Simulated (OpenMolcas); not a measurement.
# Single-point calculation of BBrCl (part 1 of 2)

System: BBrCl, multiplicity 2.
Method: r2SCANh/def2-TZVP, UKS (OpenMolcas 26.06).

The geometry comes from this level: GFN2-xTB.

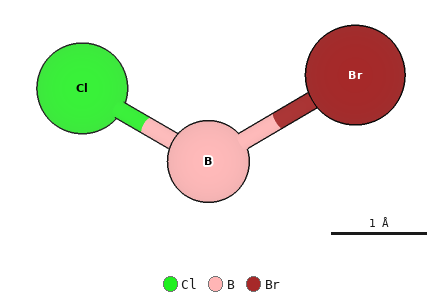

The structure (ball-and-stick view, seen at a tilt). Bond lengths as drawn: B–Br 1.88 Å and B–Cl 1.69 Å.

## The input
```
* BBrCl Kohn-Sham DFT

&GATEWAY
  BasLib=$CurrDir
  Coord=geom.xyz
  Basis=def2-TZVP
  Group=NoSym

&SEWARD
  GridInput
  Grid=UltraFine
  End of Grid

&SCF
  UHF
  Spin=2
  KSDFT=HYB_MGGA_XC_R2SCANH
  PrOrbitals=1 1
```

## File geom.xyz
```
3

Cl    -0.137210     1.549190     0.085210
B     -0.492410    -0.059340    -0.273360
Br     0.629620    -1.489840     0.188150
```

Launch command:
```bash
export MOLCAS_MEM=1860
pymolcas job.inp > job.log
```

## Output
```
--- Start Module: gateway ---

                                              &GATEWAY

                       available to each process: 1.9 GB of memory, 1 thread

 Basis Set     1 Label: CL.DEF2-TZVP
 Basis set is read from library:.
 basistype.tbl is not found

 Basis Set     2 Label: B.DEF2-TZVP
 Basis set is read from library:.
 basistype.tbl is not found

 Basis Set     3 Label: BR.DEF2-TZVP
 Basis set is read from library:.
 basistype.tbl is not found

++    Symmetry information:
      ---------------------

                    Character Table for C1

                             E
                    a        1  x, y, xy, Rz, z, xz, Ry, yz, Rx, I
--

++    Basis set information:
      ----------------------

      Basis set label: CL.DEF2-TZVP.........

      Electronic valence basis set:
      ------------------
      Associated Effective Charge  17.000000 au
      Associated Actual Charge     17.000000 au
      Nuclear Model: Point charge

      Shell  nPrim  nBasis  Cartesian Spherical Contaminant
         s      14       5        X
         p       9       5        X
         d       3       2                 X
         f       1       1                 X

      Basis set label: B.DEF2-TZVP.........

      Electronic valence basis set:
      ------------------
      Associated Effective Charge   5.000000 au
      Associated Actual Charge      5.000000 au
      Nuclear Model: Point charge

      Shell  nPrim  nBasis  Cartesian Spherical Contaminant
         s      11       5        X
         p       6       3        X
         d       2       2                 X
         f       1       1                 X

      Basis set label: BR.DEF2-TZVP.........

      Electronic valence basis set:
      ------------------
      Associated Effective Charge  35.000000 au
      Associated Actual Charge     35.000000 au
      Nuclear Model: Point charge

      Shell  nPrim  nBasis  Cartesian Spherical Contaminant
         s      17       6        X
         p      13       5        X
         d       8       4                 X
         f       1       1                 X
--

++    Molecular structure info:
      -------------------------

                    ************************************************
                    **** Cartesian Coordinates / bohr, angstrom ****
                    ************************************************

     Center  Label                x              y              z                     x              y              z
        1      CL1             -0.259289       2.927545       0.161024             -0.137210       1.549190       0.085210
        2      B2              -0.930520      -0.112136      -0.516576             -0.492410      -0.059340      -0.273360
        3      BR3              1.189809      -2.815390       0.355552              0.629620      -1.489840       0.188150

                    ***************************************
                    *    InterNuclear Distances / bohr    *
                    ***************************************

               1 CL1           2 B2            3 BR3
    1 CL1      0.000000
    2 B2       3.185805        0.000000
    3 BR3      5.926131        3.544571        0.000000

                    *******************************************
                    *    InterNuclear Distances / angstrom    *
                    *******************************************

               1 CL1           2 B2            3 BR3
    1 CL1      0.000000
    2 B2       1.685855        0.000000
    3 BR3      3.135973        1.875706        0.000000
--

            Nuclear Potential Energy            176.45492070 au

--- Stop Module: gateway /rc=_RC_ALL_IS_WELL_ ---

--- Start Module: seward ---

                                              &SEWARD

                       available to each process: 1.9 GB of memory, 1 thread

               SEWARD will generate:
                  Multipole Moment integrals up to order  2
                  Kinetic Energy integrals
                  Nuclear Attraction integrals (point charge)
                  One-Electron Hamiltonian integrals
                  Velocity integrals
                  Orbital angular momentum around (  0.5972  -0.9692   0.2242 )
                  Velocity quadrupole around (  0.5972  -0.9692   0.2242 )
                  Two-Electron Repulsion integrals

                   Integrals are discarded if absolute value <: 1.00E-14
                   Integral cutoff threshold is set to       <: 1.00E-16

            Nuclear Potential Energy            176.45492070 au

      Basis set specifications :
      Symmetry species         a
      Basis functions          116

--- Stop Module: seward /rc=_RC_ALL_IS_WELL_ ---
--- Module seward spent 6 seconds ---

--- Start Module: scf ---

                                                &SCF

                       available to each process: 1.9 GB of memory, 1 thread

++    Input section:
      --------------

      Header of the integral files:

      Cartesian coordinates in angstrom:
      -----------------------------------------------------
      No.  Label        X            Y            Z
      -----------------------------------------------------
       1   CL1       -0.13721000   1.54919000   0.08521000
       2   B2        -0.49241000  -0.05934000  -0.27336000
       3   BR3        0.62962000  -1.48984000   0.18815000
      -----------------------------------------------------
      Nuclear repulsion energy =  176.45492070
--

++    Orbital specifications:
      -----------------------

      Symmetry species               1
                                     a
      Frozen orbitals                0
      Occupied orbitals alpha       29
      Occupied orbitals beta        28
      Secondary orbitals alpha      87
      Secondary orbitals beta       88
      Deleted orbitals               0
      Total number of orbitals     116
      Number of basis functions    116
--

      Molecular charge                           0.000

      Numerical integration parameters
      --------------------------------
      Radial quadrature type:                         MHL
      Size of radial grid:                            99
      Lebedev angular grid:                           41
      Angular grid pruned with the crowding factor:  1.00E+10
                                 and fading factor:  1.00E+01
      Screening threshold for integral computation:   1.00E-11
      Radial quadrature accuracy:                     1.00E-25
      Maximum batch size:                             128
      AO values are stored on disk
      The same grid will be used for all iterations.

      DFT functional specifications
      -----------------------------
      Using Libxc version: 6.2.2
      Please cite the following reference:
      S. Lehtola, C. Steigemann, M. J.T. Oliveira, and M. A.L. Marques.,  SoftwareX 7, 1–5 (2018) doi:10.1016/j.softx.2017.11.002

      * r2SCANh: r2SCAN hybrid like TPSSh with 10% exact exchange

++    Optimization specifications:
      ----------------------------

      SCF Algorithm: Conventional USCF
      D(i)-D(i-1) density differences are used
      Number of density matrices in core                 5
      Maximum number of NDDO SCF iterations            400
      Maximum number of HF SCF iterations              400
      Threshold for SCF energy change             1.00E-09
      Threshold for density matrix                1.00E-04
      Threshold for Fock matrix                   1.50E-04
      Threshold for linear dependence             1.00E-09
      Threshold at which DIIS is turned on        1.50E-01
      Maximum depth in the DIIS procedure                5
      Maximum depth in the BFGS Hessian update          30
      Threshold at which QNR/C2DIIS is turned on  7.50E-02
      Threshold for Norm(delta) (QNR/C2DIIS)      1.00E-03
      All orbitals punched on: UHFORB
--

      Input vectors read from INPORB
      Orbital file label: *Guess orbitals

++ Convergence information
                               UHF [...]      iterations: Energy and convergence statistics

Iter     Tot. [...]      One-elec.       Two-elec.     Energy      Max Dij or  Max Fij      DNorm      TNorm      AccCon     Time
         Energy          Energy          Energy        Change      Delta Norm                                                in Sec.

 The total and one-electron energies are shifted by a value of      3000. a.u.

   1   -58.898444177 -1711.402689497  1476.049324624   0.00E+00    2.74E-01*   1.93E+00*    1.13E+01   4.41E+02   None         2.
   2   -59.065013434 -1714.855023257  1479.335089127  -1.67E-01*   3.53E-01*   8.82E-02*    1.69E+00   4.42E+02   EDIIS        2.
   3   -58.991917527 -1713.319619428  1477.872781205   7.31E-02*   3.83E-02*   4.21E-02*    1.29E+00   4.42E+02   EDIIS        2.
   4   -59.160902319 -1712.681140098  1477.065317083  -1.69E-01*   4.86E-02*   9.14E-03*    3.18E-01   4.42E+02   c2DIIS       2.
   5   -59.161669819 -1714.276040344  1478.659449830  -7.67E-04*   1.67E-01*   9.93E-03*    1.69E-01   4.42E+02   QNRc2DIIS    2.
   6   -59.160136822 -1712.444869484  1476.829811966   1.53E-03*   1.03E-01*   1.61E-02*    1.85E-01   4.42E+02   QNRc2DIIS    2.
   7   -59.163085508 -1713.320702383  1477.702696179  -2.95E-03*   1.28E-02*   1.83E-03*    1.07E-01   4.42E+02   QNRc2DIIS    2.
   8   -59.163142045 -1713.437914380  1477.819851639  -5.65E-05*   1.53E-03*   2.08E-04*    1.54E-02   4.42E+02   QNRc2DIIS    2.
   9   -59.163142469 -1713.433794405  1477.815731240  -4.24E-07*   9.32E-04    5.04E-05     2.06E-03   4.42E+02   QNRc2DIIS    2.
  10   -59.163142539 -1713.429761125  1477.811697890  -7.04E-08*   2.51E-04    4.45E-05     1.00E-03   4.42E+02   QNRc2DIIS    2.
  11   -59.163142553 -1713.432847140  1477.814783891  -1.36E-08*   1.18E-04    2.17E-05     3.58E-04   4.42E+02   QNRc2DIIS    2.
  12   -59.163142555 -1713.432039732  1477.813976481  -2.09E-09*   6.44E-05    6.77E-06     1.53E-04   4.42E+02   QNRc2DIIS    2.
  13   -59.163142556 -1713.432151538  1477.814088286  -5.53E-10    1.81E-05    3.58E-06     8.26E-05   4.42E+02   QNRc2DIIS    2.

       Convergence after  13 Iterations
--

 *****************************************************************************************************************************
 *                                             SCF/KS-DFT Program, Final results                                             *
 *                                                       Final Results                                                       *
 *****************************************************************************************************************************

::    Total KS-DFT energy                           -3059.1631425556
      One-electron energy                           -4713.4321515380
      Two-electron energy                            1477.8140882864
      Nuclear repulsion energy                        176.4549206960
      Kinetic energy (interpolated)                  3055.2662769115
      Virial theorem                                    1.0012754586
      Total spin, S(S+1)                                0.7548936334
      Total spin, S                                     0.5024438306
      Max non-diagonal density matrix element           0.0000086769
      Max non-diagonal Fock matrix element              0.0000010851
```

Timing: the OpenMolcas run behind this (3 atoms in its input) took 40 s on one thread of AMD EPYC 7R43 (Zen 3). The host was shared, so the time is rough.
